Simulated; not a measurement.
**CHSi (doublet): correlated methods under varied settings at scale of all distances = 1.299**

Aim: run CHSi (doublet) at one geometry under a spread of methods and options, and see what each costs and gives.

Computed with an electronic-structure code, Gaussian basis. Level: the settings change from run to run.

12 further runs of the same task are left out: 2 for a known fault of the program, 9 that didn't finish, 1 set aside as unsound or not needed.

## Step 1: The geometry

The geometry derives from a PBE0/def2-TZVP stationary point (not a proven minimum). All distances are scaled together.

3 atoms, charge 0, spin multiplicity 2.

Atoms are counted from 1 here; the program's logs count them from 0.

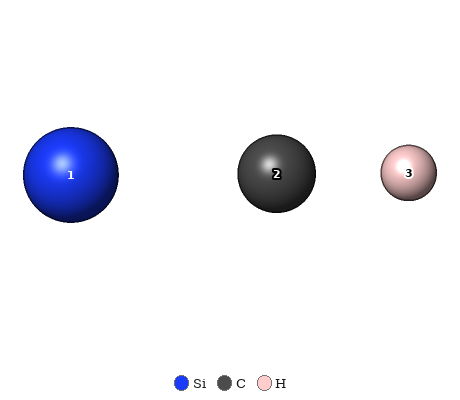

The structure; silicon blue, carbon dark grey, hydrogen pink; atoms are numbered from 1 in the order of the file.

## Step 2: NEVPT4(SD)(5,5)/6-31G

in.yaml

```yaml
crystal:
  periodic: [false, false, false]
  atoms:
    - {symbol: Si, position_ang: [0.000000, 0.000000, 1.924393]}
    - {symbol: C, position_ang: [0.000000, 0.000000, -0.261111]}
    - {symbol: H, position_ang: [0.000000, 0.000000, -1.663282]}
basis:
  gaussian: {orbitals: 6-31G, fitting: {mean_field: def2-universal-jkfit}, point_charges: [{charge: -1.00, position_ang: [3.972, -0.269, -0.192]}]}
magnetization: {spin_polarized: false, initial_magnetization: 1}
correlation: {method: fic_nevpt4_sd, electrons: all, active_space: {window: {electrons: 5, orbitals: 5}, states: [{multiplicity: 2, weights: [1, 1, 1, 0.5]}, {multiplicity: 4, weights: [1]}]}}
```

Run with:

```console
> dft run in.yaml --threads 1 --pin off --events-out ev --progress --plain --max-ram 2393MiB
```

Standard output:

```text
Functional definition: HF
  name "HF"
  cite "Fock, Z. Phys. 61, 126 (1930) doi:10.1007/BF01340294"
  parent pbe
  exchange = exact_x
  correlation = 0
221 factors; integrals over basis functions are off by at most 9.5e-2 eV
mean field evaluation 1: about -8899.4055 eV, gradient 7.8e0 eV
mean field evaluation 2: about -8899.5083 eV, gradient 7.7e0 eV
mean field evaluation 4: about -8899.8341 eV, gradient 1.4e0 eV
mean field evaluation 8: about -8899.7563 eV, gradient 3.3e-1 eV
mean field evaluation 16: about -8900.2534 eV, gradient 1.9e-1 eV
mean field evaluation 32: about -8898.7756 eV, gradient 6.4e-1 eV
mean field evaluation 64: about -8899.5798 eV, gradient 2.1e0 eV
mean field evaluation 96: about -8899.7570 eV, gradient 1.5e-5 eV
mean field -8900.26191705 eV, -327.0785926373 hartree, gradient 2.5e-6 eV, S^2 0.750000; 14 other end points of the search recorded, 0 dependent functions left out
reference -8900.26191705 eV, -327.0785926373 hartree; 11, 10 occupied and 13, 14 virtual orbitals, 221 factors
state -8902.13986792 eV, -327.1476060589 hartree
state -8901.96639836 eV, -327.1412311702 hartree
state -8900.29272973 eV, -327.0797249823 hartree
state -8900.16843876 eV, -327.0751573737 hartree
state -8902.13986792 eV, -327.1476060589 hartree; corrected -8905.38493669 eV, -327.2668601368 hartree
state -8901.96639836 eV, -327.1412311702 hartree; corrected -8905.21525225 eV, -327.2606243484 hartree
state -8900.29272973 eV, -327.0797249823 hartree; corrected -8903.46932056 eV, -327.1964625424 hartree
state -8900.16843876 eV, -327.0751573737 hartree; corrected -8903.32001328 eV, -327.1909756011 hartree
state -8901.22005870 eV, -327.1138036934 hartree
state -8901.22005870 eV, -327.1138036934 hartree; corrected -8904.38997953 eV, -327.2302961354 hartree
Total energy: -8904.47099904 eV, -327.2332735474 hartree
```

It took 1.4 s on 1 thread of Arm Neoverse V1, shared host.

From the report: 100 determinants; active occupations (of the averaged states) 1.97, 1.17, 1.10, 0.52, 0.25.

## Step 3: NEVPT4(SD)(3,3)/6-31G

in.yaml

```yaml
crystal:
  periodic: [false, false, false]
  atoms:
    - {symbol: Si, position_ang: [0.000000, 0.000000, 1.924393]}
    - {symbol: C, position_ang: [0.000000, 0.000000, -0.261111]}
    - {symbol: H, position_ang: [0.000000, 0.000000, -1.663282]}
basis:
  gaussian: {orbitals: 6-31G}
magnetization: {spin_polarized: false, initial_magnetization: 1}
correlation: {method: fic_nevpt4_sd, electrons: outside_noble_gas, active_space: {window: {electrons: 3, orbitals: 3}}}
```

Launched as before.

Standard output, shortened:

```text
Functional definition: HF
  name "HF"
  cite "Fock, Z. Phys. 61, 126 (1930) doi:10.1007/BF01340294"
  parent pbe
[...]
299 factors; integrals over basis functions are off by at most 3.0e-4 eV
[...]
mean field -8900.14360083 eV, -327.0742445966 hartree, gradient 2.5e-6 eV, S^2 0.750000; 11 other end points of the search recorded, 0 dependent functions left out
reference -8900.14360083 eV, -327.0742445966 hartree; 11, 10 occupied and 13, 14 virtual orbitals, 299 factors
state -8901.64506873 eV, -327.1294225241 hartree
state -8901.64506873 eV, -327.1294225241 hartree; corrected -8905.10405445 eV, -327.2565379048 hartree
Total energy: -8905.10405445 eV, -327.2565379048 hartree
```

Wall time 0.81 s (1 thread of Arm Neoverse V1, shared host).

From the report: 5 determinants; active occupations 1.60, 1.00, 0.40.

## Step 4: CASSCF(5,3)/6-31G*

in.yaml

```yaml
crystal:
  periodic: [false, false, false]
  atoms:
    - {symbol: Si, position_ang: [0.000000, 0.000000, 1.924393]}
    - {symbol: C, position_ang: [0.000000, 0.000000, -0.261111]}
    - {symbol: H, position_ang: [0.000000, 0.000000, -1.663282]}
basis:
  gaussian: {orbitals: "6-31G*"}
magnetization: {spin_polarized: false, initial_magnetization: 1}
correlation: {active_space: {window: {electrons: 5, orbitals: 3}}}
```

Same command.

Standard output, shortened:

```text
Functional definition: HF
  name "HF"
  cite "Fock, Z. Phys. 61, 126 (1930) doi:10.1007/BF01340294"
  parent pbe
[...]
341 factors; integrals over basis functions are off by at most 1.1e-3 eV
[...]
mean field -8900.51658427 eV, -327.0879514852 hartree, gradient 2.6e-6 eV, S^2 0.750000; 11 other end points of the search recorded, 0 dependent functions left out
reference -8900.51658427 eV, -327.0879514852 hartree; 11, 10 occupied and 25, 26 virtual orbitals, 341 factors
state -8900.51658427 eV, -327.0879514852 hartree
Total energy: -8900.51658427 eV, -327.0879514852 hartree
```

Run time: 2.4 s. Hardware: 1 thread of Arm Neoverse V1, shared host.

From the report: 3 determinants; active occupations 2.00, 2.00, 1.00. With so small a space the active step adds no correlation: the energy is the mean field's.

## Step 5: CCSD/def2-SVP

in.yaml, as its differences from that of step 4:

```diff
@@ -7,4 +7,5 @@
 basis:
-  gaussian: {orbitals: "6-31G*"}
+  gaussian: {orbitals: def2-SVP}
 magnetization: {spin_polarized: false, initial_magnetization: 1}
-correlation: {active_space: {window: {electrons: 5, orbitals: 3}}}
+hamiltonian: {xc: {name: PBE}}
+correlation: {method: ccsd, electrons: all}
```

Same command.

Standard output, shortened:

```text
Functional definition: PBE
  name "PBE"
  cite "Perdew, Burke & Ernzerhof, Phys. Rev. Lett. 77, 3865 (1996) doi:10.1103/PhysRevLett.77.3865"
  parent pbe
[...]
365 factors; integrals over basis functions are off by at most 9.9e-4 eV
[...]
mean field -8915.15031476 eV, -327.6257311616 hartree, gradient 2.5e-6 eV, S^2 0.750000; 1 other end points of the search recorded, 0 dependent functions left out
[...]
unrestricted determinant -8899.33049873 eV, -327.0443636453 hartree, S^2 1.6998
reference -8896.88217228 eV, -326.9543893080 hartree; 11, 10 occupied and 26, 27 virtual orbitals, 365 factors
second order -7.25162014 eV of doubles, -0.48414703 eV of singles
cycle   1  -6.91503958 eV  change    3.8e-1 eV  update   1.4e-1
[...]
cycle  17  -7.61671092 eV  change   -1.5e-6 eV  update   1.8e-5
WARN: the results are in doubt because among natural orbitals full CI differs from the method by -0.163 eV
Total energy: -8904.49888320 eV, -327.2342982715 hartree
In doubt: among natural orbitals full CI differs from the method by -0.163 eV
```

Wall time 2.9 s (1 thread of Arm Neoverse V1, shared host).

From the report: correlation -7.6167 eV; T1 0.034; largest double amplitude 0.25. The orbitals are Kohn-Sham ones, so correlation energy and T1 don't compare with those on Hartree-Fock orbitals. Mind the lines of doubt at the end of the log.

## Step 6: CCSD on ROHF/def2-SVP

in.yaml, as its differences from that of step 5:

```diff
@@ -9,3 +9,2 @@
 magnetization: {spin_polarized: false, initial_magnetization: 1}
-hamiltonian: {xc: {name: PBE}}
 correlation: {method: ccsd, electrons: all}
```

Launched as before.

Standard output, shortened:

```text
Functional definition: HF
  name "HF"
  cite "Fock, Z. Phys. 61, 126 (1930) doi:10.1007/BF01340294"
  parent pbe
[...]
365 factors; integrals over basis functions are off by at most 9.9e-4 eV
[...]
mean field -8897.65345307 eV, -326.9827333541 hartree, gradient 2.0e-6 eV, S^2 0.750000; 11 other end points of the search recorded, 0 dependent functions left out
[...]
determinant -8897.65345307 eV, -326.9827333541 hartree, with singles and doubles -8904.61559948 eV, -327.2385875157 hartree
determinant -8897.49306485 eV, -326.9768391958 hartree, with singles and doubles -8904.33265926 eV, -327.2281896544 hartree
determinant -8897.31517115 eV, -326.9703017230 hartree, with singles and doubles -8904.48734883 eV, -327.2338743912 hartree
determinant -8896.23152418 eV, -326.9304784313 hartree, with singles and doubles -8902.03201719 eV, -327.1436426177 hartree
[...]
determinant -8897.49306485 eV, -326.9768391958 hartree, with singles and doubles -8904.42057263 eV, -327.2314204113 hartree
determinant -8897.31517115 eV, -326.9703017230 hartree, with singles and doubles -8904.51018907 eV, -327.2347137544 hartree
determinant -8897.38875348 eV, -326.9730058238 hartree, with singles and doubles -8904.59349856 eV, -327.2377753217 hartree
determinant -8897.38875348 eV, -326.9730058238 hartree, with singles and doubles -8904.60645943 eV, -327.2382516250 hartree
unrestricted determinant -8899.33049873 eV, -327.0443636454 hartree, S^2 1.6998
reference -8897.65345307 eV, -326.9827333541 hartree; 11, 10 occupied and 26, 27 virtual orbitals, 365 factors
second order -5.73717619 eV of doubles, -0.06870848 eV of singles
cycle   1  -6.16172834 eV  change   -3.9e-1 eV  update   1.5e-1
[...]
cycle  17  -6.97707564 eV  change   -1.8e-5 eV  update   1.7e-5
WARN: the results are in doubt because among natural orbitals full CI differs from the method by -0.091 eV
Total energy: -8904.63052871 eV, -327.2391361547 hartree
In doubt: among natural orbitals full CI differs from the method by -0.091 eV
```

Wall time 11 s (1 thread of Arm Neoverse V1, shared host).

From the report: correlation -6.9771 eV; T1 0.059; largest double amplitude 0.27. Mind the lines of doubt at the end of the log.

## Step 7: CCSDT(Q)/B/cc-pVDZ

in.yaml

```yaml
crystal:
  periodic: [false, false, false]
  atoms:
    - {symbol: Si, position_ang: [0.000000, 0.000000, 1.924393]}
    - {symbol: C, position_ang: [0.000000, 0.000000, -0.261111]}
    - {symbol: H, position_ang: [0.000000, 0.000000, -1.663282]}
basis:
  gaussian: {orbitals: cc-pVDZ}
magnetization: {spin_polarized: true, initial_magnetization: 1}
hamiltonian: {xc: {name: PBE0}}
correlation: {method: ccsdt_q_b, electrons: valence}
output: {forces: true}
```

Same command.

Standard output, shortened:

```text
Functional definition: PBE0
  name "PBE0"
  cite "Adamo & Barone, J. Chem. Phys. 110, 6158 (1999) doi:10.1063/1.478522"
  cite "Perdew, Burke & Ernzerhof, Phys. Rev. Lett. 77, 3865 (1996) doi:10.1103/PhysRevLett.77.3865"
  parent pbe
[...]
669 factors; integrals over basis functions are off by at most 1.9e-7 eV
[...]
mean field -8919.20846144 eV, -327.7748653012 hartree, gradient 2.1e-6 eV, S^2 1.353916; 6 other end points of the search recorded, 0 dependent functions left out
6 core orbitals not correlated: weight in the atoms' cores, before any rotation towards them, 1.000 or more for the frozen orbitals, at most 0.000 for the correlated occupied ones
reference -8902.21423956 eV, -327.1503391665 hartree; 5, 4 occupied and 26, 27 virtual orbitals, 669 factors
second order -5.00097289 eV of doubles, -0.27277348 eV of singles
cycle   1  -5.44790286 eV  change   -1.7e-1 eV  update   1.2e-1
[...]
cycle  32  -6.38309856 eV  change   -5.6e-7 eV  update   8.9e-7
perturbative correction -0.06663417 eV, -0.0024487607 hartree
[...]
Total energy: -8908.66397230 eV, -327.3873624728 hartree
Atom 0 at     0.000000     0.000000     1.924393 Å, force     0.000000     0.000000    -4.510151 eV/Å
Atom 1 at     0.000000     0.000000    -0.261111 Å, force    -0.000000     0.000000     0.142483 eV/Å
Atom 2 at     0.000000     0.000000    -1.663282 Å, force    -0.000000     0.000000     4.367668 eV/Å
Dipole moment:     0.000000    -0.000000     0.156453 e Å
```

Run time: 99 s. Hardware: 1 thread of Arm Neoverse V1, shared host; peak memory 0.87 GiB.

From the report: ⟨S²⟩ of the determinant 1.354 (pure doublet: 0.75); correlation -6.4497 eV; T1 0.065; largest double amplitude 0.31. The determinant is far from a pure spin state, so its energy mixes those of several spin states (harmless only where they are near-degenerate, as at dissociation). The orbitals are Kohn-Sham ones, so correlation energy and T1 don't compare with those on Hartree-Fock orbitals.

## Step 8: All runs side by side

Where basis and cores are those of an earlier FCI/6-31G run (-8905.4130 eV), and the state is the same kind, the miss against it is given. † marks a result that the program doubts.

```csv
level,correlated,functions,energy (eV),from FCI (meV),time
"NEVPT4(SD)(5,5)/6-31G (mean of several states, beside a point charge)",all,24,-8904.4710,,1.4 s
"NEVPT4(SD)(3,3)/6-31G",outside noble gas,24,-8905.1041,308.9,0.81 s
"CASSCF(5,3)/6-31G*",,36,-8900.5166,,2.4 s
CCSD/def2-SVP (on PBE orbitals) †,all,37,-8904.4989,,2.9 s
CCSD on ROHF/def2-SVP †,all,37,-8904.6305,,11 s
CCSDT(Q)/B/cc-pVDZ (on PBE0 orbitals),valence,37,-8908.6640,,99 s
```

## Step 9: What came out

| quantity | value |
| --- | --- |
| runs | 6 |
| quickest | NEVPT4(SD)(3,3)/6-31G, 0.81 s |
| slowest | CCSDT(Q)/B/cc-pVDZ (on PBE0 orbitals), 99 s |

Total energies in different bases, with other cores or another treatment of relativity can't be set against each other. CCSDT(Q)/B/cc-pVDZ (on PBE0 orbitals) took 122 times as long as NEVPT4(SD)(3,3)/6-31G; the jobs differ in more than the method.
